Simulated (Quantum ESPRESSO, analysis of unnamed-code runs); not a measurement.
# A hop of H in Ge3N4 (P6_3/m), charge +1 (Quantum ESPRESSO), part 2 of 3

Aim: the barrier of one jump in Ge3N4 (P6_3/m) at charge +1: H transfer from N to N. The model is a cell of 56 host atoms with 1 H put in; H is the atom that moves.

Quantum ESPRESSO 7.5; Quantum ESPRESSO plane-wave DFT, PBEsol, GBRV 1.5 PBEsol potentials; nudged elastic band between two relaxed defect structures at fixed charge in a uniform background.

So far: The starting structure; Relaxation of the start point, charge +1.

### 3. Relaxation of the end point, charge +1

Level of this step: Quantum ESPRESSO plane-wave DFT, PBEsol, GBRV 1.5 PBEsol potentials; relaxation of all atoms of a defect supercell at fixed charge in a uniform background (Quantum ESPRESSO).

The end point is relaxed in the same cell and settings, so that the two energies compare. Atoms more than 3.2 Å from the middle of the hop start where the first relaxation left them, the nearer ones on or close to their ideal places, with small random displacements.

Input file pw.in:

```
&CONTROL
  calculation = 'relax'
  prefix = 'pwscf'
  outdir = './tmp'
  pseudo_dir = './pseudo'
  tprnfor = .true.
  disk_io = 'low'
  nstep = 70
  forc_conv_thr = 0.00078
  etot_conv_thr = 0.0001
/
&SYSTEM
  ibrav = 0
  nat = 57
  ntyp = 3
  ecutwfc = 40
  ecutrho = 324
  nbnd = 252
  occupations = 'fixed'
  tot_charge = 1
  nosym = .true.
/
&ELECTRONS
  conv_thr = 6d-08
  electron_maxstep = 100
  mixing_beta = 0.5
/
&IONS
  ion_dynamics = 'bfgs'
/
ATOMIC_SPECIES
Ge    72.6300 ge_pbesol_v1.4.uspp.F.UPF
N     14.0070 n_pbesol_v1.2.uspp.F.UPF
H      1.0080 h_pbesol_v1.4.uspp.F.UPF
CELL_PARAMETERS angstrom
   8.0564825083    0.0000000000    0.0000000000
  -4.0282412042    6.9771185142    0.0000000000
   0.0000000000    0.0000000000   12.3376563765
ATOMIC_POSITIONS crystal
Ge     0.8246792760    0.2313340655    0.1876836145
Ge     0.5934368848    0.8253224380    0.0632011083
[... 16 atom lines left out ...]
Ge     0.4077755615    0.1693837545    0.4372903092
[... 3 atom lines left out ...]
N      0.6688385992    0.9740336839    0.4368089482
[... 2 atom lines left out ...]
N      0.0264833516    0.6946467467    0.4373041962
[... 3 atom lines left out ...]
Ge     0.5923528927    0.8299935154    0.5619341351
[... 2 atom lines left out ...]
Ge     0.4077381362    0.1707956156    0.6874206596
Ge     0.1684602733    0.7632069961    0.5626161808
[... 1 atom line left out ...]
N      0.3323784594    0.6670968360    0.5623812069
N      0.6706822653    0.9750763828    0.6870436146
[... 2 atom lines left out ...]
N      0.0244347805    0.6947741087    0.6877371036
N      0.3304569207    0.0267665576    0.5630131021
[... 8 atom lines left out ...]
N      0.3351603942    0.6678625949    0.8003587624
[... 6 atom lines left out ...]
H      0.3304531579    0.9001932552    0.5622048566
K_POINTS gamma
```

Started as:

```sh
$ OMP_NUM_THREADS=1 mpirun -n 4 pw.x -in pw.in > pw.out
```

Output:

```text
[shortened: banners, details of potentials and solvers, and blank lines are left out]
[banner, memory and clock lines left out]
     gamma-point specific algorithms are used
     one sub-group per band group will be used
     bravais-lattice index     =            0
     lattice parameter (alat)  =      15.2245  a.u.
     unit-cell volume          =    4680.0537 (a.u.)^3
     number of atoms/cell      =           57
     number of atomic types    =            3
     number of electrons       =       496.00
     number of Kohn-Sham states=          252
     kinetic-energy cutoff     =      40.0000  Ry
     charge density cutoff     =     324.0000  Ry
     scf convergence threshold =      6.0E-08
     mixing beta               =       0.5000
     number of iterations used =            8  plain     mixing
     energy convergence thresh.=      1.0E-04
     force convergence thresh. =      7.8E-04
     Exchange-correlation= SLA  PW   PSX  PSC
                           (   1   4  10   8   0   0   0)
     nstep                     =           70
     crystal axes: (cart. coord. in units of alat)
               a(1) = (   1.000000   0.000000   0.000000 )
               a(2) = (  -0.500000   0.866025   0.000000 )
               a(3) = (   0.000000   0.000000   1.531395 )
     PseudoPot. # 1 for Ge read from file:
     ge_pbesol_v1.4.uspp.F.UPF
     Pseudo is Ultrasoft + core correction, Zval = 14.0
[...]
PseudoPot. # 2 for N  read from file:
     n_pbesol_v1.2.uspp.F.UPF
     Pseudo is Ultrasoft + core correction, Zval =  5.0
     PseudoPot. # 3 for H  read from file:
     h_pbesol_v1.4.uspp.F.UPF
     Pseudo is Ultrasoft, Zval =  1.0
     atomic species   valence    mass     pseudopotential
     Ge               14.00    72.63000     Ge( 1.00)
     N                 5.00    14.00700     N ( 1.00)
     H                 1.00     1.00800     H ( 1.00)
     No symmetry found
     site n.     atom                  positions (alat units)
         1        Ge     tau(   1) = (   0.7090122   0.2003412   0.2874177  )
         2        Ge     tau(   2) = (   0.1807757   0.7147502   0.0967859  )
         3        Ge     tau(   3) = (   0.0289316   0.3527287   0.0949510  )
         4        Ge     tau(   4) = (   0.4704219   0.5152430   0.2864599  )
         5        Ge     tau(   5) = (   0.3171905   0.1519236   0.2860977  )
         6        Ge     tau(   6) = (  -0.2103243   0.6655312   0.0971751  )
         7        N      tau(   7) = (   0.4990423   0.2898306   0.2878732  )
         8        N      tau(   8) = (  -0.0010856   0.5785974   0.0916978  )
[...]
number of k points=     1
                       cart. coord. in units 2pi/alat
        k(    1) = (   0.0000000   0.0000000   0.0000000), wk =   2.0000000
     Dense  grid:   230557 G-vectors     FFT dimensions: (  90,  90, 135)
     Smooth grid:    79898 G-vectors     FFT dimensions: (  64,  64,  96)
     Check: negative core charge=   -0.000001
     starting charge     496.9803, renormalised to     496.0000
     Self-consistent Calculation
     iteration #  1     ecut=    40.00 Ry     beta= 0.50
     total energy              =   -5756.72747238 Ry
     estimated scf accuracy    <      15.41445183 Ry
     iteration #  2     ecut=    40.00 Ry     beta= 0.50
     total energy              =   -5761.29306379 Ry
     estimated scf accuracy    <       1.74969466 Ry
     iteration #  3     ecut=    40.00 Ry     beta= 0.50
     total energy              =   -5761.43095623 Ry
     estimated scf accuracy    <       0.16515245 Ry
[...]
[... 196 further cycles ...]
[...]
estimated scf accuracy    <       0.00000042 Ry
     iteration #  4     ecut=    40.00 Ry     beta= 0.50
     total energy              =   -5761.87563971 Ry
     estimated scf accuracy    <       0.00000004 Ry
     iteration #  5     ecut=    40.00 Ry     beta= 0.50
     total energy              =   -5761.87563971 Ry
     estimated scf accuracy    <       0.00000001 Ry
     iteration #  6     ecut=    40.00 Ry     beta= 0.50
     End of self-consistent calculation
          k = 0.0000 0.0000 0.0000 (  9990 PWs)   bands (ev):
   -16.0894 -16.0435 -16.0373 -16.0366 -16.0343 -16.0233 -16.0090 -16.0066
   -16.0012 -15.9312 -15.9053 -15.8953 -15.8878 -15.8823 -15.8736 -15.8255
   -15.8074 -15.7977 -15.7861 -15.7648 -15.7513 -15.7398 -15.7276 -15.7225
   -15.7165 -15.7088 -15.7023 -15.6983 -15.6951 -15.6743 -15.6703 -15.6668
   -15.6650 -15.6564 -15.6501 -15.6487 -15.6458 -15.6426 -15.6407 -15.6326
   -15.6255 -15.6245 -15.6191 -15.6172 -15.6166 -15.6096 -15.6093 -15.6068
   -15.6040 -15.5877 -15.5836 -15.5826 -15.5814 -15.5769 -15.5736 -15.5678
   -15.5669 -15.5602 -15.5596 -15.5561 -15.5538 -15.5532 -15.5462 -15.5447
[...]
highest occupied, lowest unoccupied level (ev):     8.7790   10.8037
!    total energy              =   -5761.87563972 Ry
     estimated scf accuracy    <          3.9E-10 Ry
     The total energy is the sum of the following terms:
     one-electron contribution =   -3491.70752785 Ry
     hartree contribution      =    2176.85991671 Ry
     xc contribution           =   -1558.86156008 Ry
     ewald contribution        =   -2888.16646849 Ry
     convergence has been achieved in   6 iterations
     Forces acting on atoms (cartesian axes, Ry/au):
     atom    1 type  1   force =     0.00000801    0.00003871    0.00008834
     atom    2 type  1   force =    -0.00002895   -0.00013246   -0.00002479
     atom    3 type  1   force =     0.00009977   -0.00008944    0.00000247
     atom    4 type  1   force =     0.00004709    0.00003817   -0.00000820
     atom    5 type  1   force =     0.00015254    0.00003696   -0.00005112
     atom    6 type  1   force =    -0.00009463    0.00000279   -0.00000482
     atom    7 type  2   force =     0.00005378    0.00008307   -0.00018243
     atom    8 type  2   force =    -0.00007206   -0.00009841    0.00003740
[...]
Total force =     0.001902     Total SCF correction =     0.000071
     Energy error            =      8.4E-06 Ry
     Gradient error          =      8.0E-04 Ry/Bohr
     number of scf cycles    =  28
     number of bfgs steps    =  27
     energy             old  =   -5761.8756313282 Ry
     energy             new  =   -5761.8756397150 Ry
     CASE: energy            _new < energy            _old
     new trust radius        =       0.0023522029 bohr
     new conv_thr            =       0.0000000006 Ry
ATOMIC_POSITIONS (crystal)
Ge               0.8224279724        0.2302005264        0.1869034252
Ge               0.5904840781        0.8248188315        0.0623914592
Ge               0.2285105839        0.4035807568        0.0623758614
Ge               0.7640378643        0.5927277086        0.1870668995
Ge               0.4032055652        0.1718362723        0.1856872938
Ge               0.1692721963        0.7645095127        0.0623857541
N                0.6633526336        0.3319964910        0.1874905287
N                0.3296065731        0.6643036318        0.0623461018
[...]
Check: negative core charge=   -0.000001
     Self-consistent Calculation
     iteration #  1     ecut=    40.00 Ry     beta= 0.50
     total energy              =   -5761.87564475 Ry
     estimated scf accuracy    <       0.00000544 Ry
     iteration #  2     ecut=    40.00 Ry     beta= 0.50
     total energy              =   -5761.87564525 Ry
     estimated scf accuracy    <       0.00000049 Ry
     iteration #  3     ecut=    40.00 Ry     beta= 0.50
     total energy              =   -5761.87564534 Ry
     estimated scf accuracy    <       0.00000014 Ry
     iteration #  4     ecut=    40.00 Ry     beta= 0.50
     total energy              =   -5761.87564536 Ry
     estimated scf accuracy    <       0.00000002 Ry
     iteration #  5     ecut=    40.00 Ry     beta= 0.50
     total energy              =   -5761.87564536 Ry
     estimated scf accuracy    <          4.2E-09 Ry
     iteration #  6     ecut=    40.00 Ry     beta= 0.50
     End of self-consistent calculation
          k = 0.0000 0.0000 0.0000 (  9990 PWs)   bands (ev):
   -16.0886 -16.0426 -16.0367 -16.0360 -16.0334 -16.0225 -16.0082 -16.0057
   -16.0005 -15.9306 -15.9049 -15.8946 -15.8871 -15.8815 -15.8728 -15.8257
   -15.8074 -15.7981 -15.7861 -15.7645 -15.7514 -15.7400 -15.7277 -15.7227
   -15.7166 -15.7088 -15.7024 -15.6984 -15.6952 -15.6745 -15.6704 -15.6668
   -15.6652 -15.6566 -15.6501 -15.6487 -15.6459 -15.6427 -15.6407 -15.6327
   -15.6255 -15.6246 -15.6192 -15.6172 -15.6168 -15.6097 -15.6094 -15.6069
   -15.6041 -15.5877 -15.5836 -15.5827 -15.5816 -15.5770 -15.5737 -15.5679
   -15.5670 -15.5604 -15.5597 -15.5562 -15.5539 -15.5533 -15.5463 -15.5449
[...]
highest occupied, lowest unoccupied level (ev):     8.7790   10.8037
!    total energy              =   -5761.87564536 Ry
     estimated scf accuracy    <          2.2E-10 Ry
     The total energy is the sum of the following terms:
     one-electron contribution =   -3491.67769669 Ry
     hartree contribution      =    2176.84518041 Ry
     xc contribution           =   -1558.86085539 Ry
     ewald contribution        =   -2888.18227370 Ry
     convergence has been achieved in   6 iterations
     Forces acting on atoms (cartesian axes, Ry/au):
     atom    1 type  1   force =    -0.00000044    0.00000261   -0.00007520
     atom    2 type  1   force =    -0.00005969   -0.00010605   -0.00000016
     atom    3 type  1   force =     0.00002527   -0.00005289    0.00001627
     atom    4 type  1   force =     0.00002699    0.00007813   -0.00009030
     atom    5 type  1   force =     0.00012531    0.00004546   -0.00001483
     atom    6 type  1   force =     0.00002316    0.00000511    0.00000547
     atom    7 type  2   force =     0.00006218    0.00007106   -0.00018909
     atom    8 type  2   force =     0.00002314   -0.00011160    0.00002210
[...]
Total force =     0.001711     Total SCF correction =     0.000067
     Energy error            =      5.6E-06 Ry
     Gradient error          =      7.4E-04 Ry/Bohr
     bfgs converged in  29 scf cycles and  28 bfgs steps
     (criteria: energy <  1.0E-04 Ry, force <  7.8E-04 Ry/Bohr)
     End of BFGS Geometry Optimization
     Final energy             =   -5761.8756453631 Ry
Begin final coordinates
ATOMIC_POSITIONS (crystal)
Ge               0.8224279724        0.2302005264        0.1869034252
Ge               0.5904840781        0.8248188315        0.0623914592
Ge               0.2285105839        0.4035807568        0.0623758614
Ge               0.7640378643        0.5927277086        0.1870668995
Ge               0.4032055652        0.1718362723        0.1856872938
Ge               0.1692721963        0.7645095127        0.0623857541
N                0.6633526336        0.3319964910        0.1874905287
N                0.3296065731        0.6643036318        0.0623461018
[...]
End final coordinates
```

Relaxation path (22 of 29):

| step | energy less that of the first step (eV) |
| --- | --- |
| 0 | 0.0000 |
| 1 | -3.7503 |
| 3 | -4.6832 |
| 4 | -4.9138 |
| 5 | -5.1295 |
| 7 | -5.3823 |
| 8 | -5.4382 |
| 9 | -5.4731 |
| 11 | -5.5319 |
| 12 | -5.5477 |
| 13 | -5.5617 |
| 15 | -5.5796 |
| 16 | -5.5832 |
| 17 | -5.5853 |
| 19 | -5.5882 |
| 20 | -5.5894 |
| 21 | -5.5902 |
| 23 | -5.5911 |
| 24 | -5.5914 |
| 25 | -5.5916 |
| 27 | -5.5919 |
| 28 | -5.5920 |

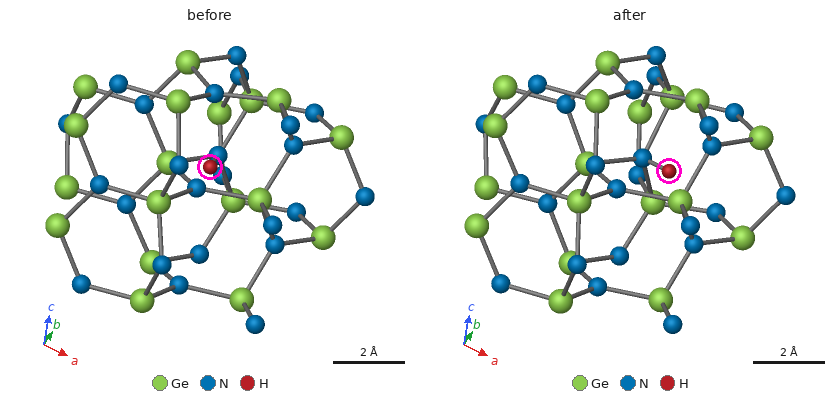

Before and after: the atoms that start within 5 Å of the centre. H57, which moves most, is ringed if it is among them.

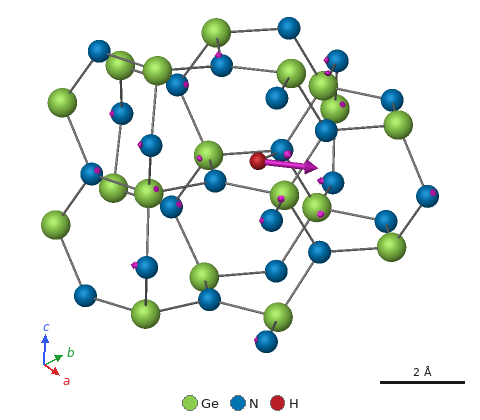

Displacements in the relaxation near the centre, exaggerated; the longest in the cell stands for 1.14 Å.

The atoms that moved most (Å):

| atom | dx | dy | dz | length |
| --- | --- | --- | --- | --- |
| H57 | 0.708 | 0.888 | 0.001 | 1.136 |
| N41 | 0.176 | 0.007 | -0.008 | 0.176 |
| N28 | -0.073 | -0.124 | 0.016 | 0.145 |
| N50 | -0.026 | -0.031 | 0.115 | 0.122 |
| Ge19 | -0.049 | 0.065 | -0.084 | 0.117 |
| Ge30 | 0.086 | -0.073 | 0.006 | 0.113 |
| Ge33 | -0.043 | 0.055 | 0.084 | 0.109 |
| N42 | -0.068 | -0.076 | -0.006 | 0.102 |

Neighbours of H57 at the end:

| atom | distance (Å) |
| --- | --- |
| N41 | 1.042 |
| Ge30 | 2.289 |
| Ge19 | 2.290 |
| Ge33 | 2.291 |
| N23 | 2.322 |
| N37 | 2.325 |
| Ge34 | 2.398 |
| N36 | 2.556 |

Numbers from this step:

```
highest filled level                                                                              : 8.779 eV
lowest empty level                                                                                : 10.80 eV
r.m.s. move of the farther half of the atoms                                                      : 0.03209 Å
largest move from the ideal geometry of this structure, a common shift of the far atoms taken out : 1.160 Å
```

The relaxation gained 5.592 eV and ended with a largest force component of 0.019 eV/Å. The end lies 0.542 eV above the start.

(Part 2 of 3 ends here.)

[Logs are printed without paths, hosts, clocks, repeated set-up lines and the standing remarks that a program may print on its own settings, such as how far it seeks lower states.]

[Hosts, paths, dates, database ids (printed as entryN), source tags and the programs' standing remarks are cut or masked in the printed files.]
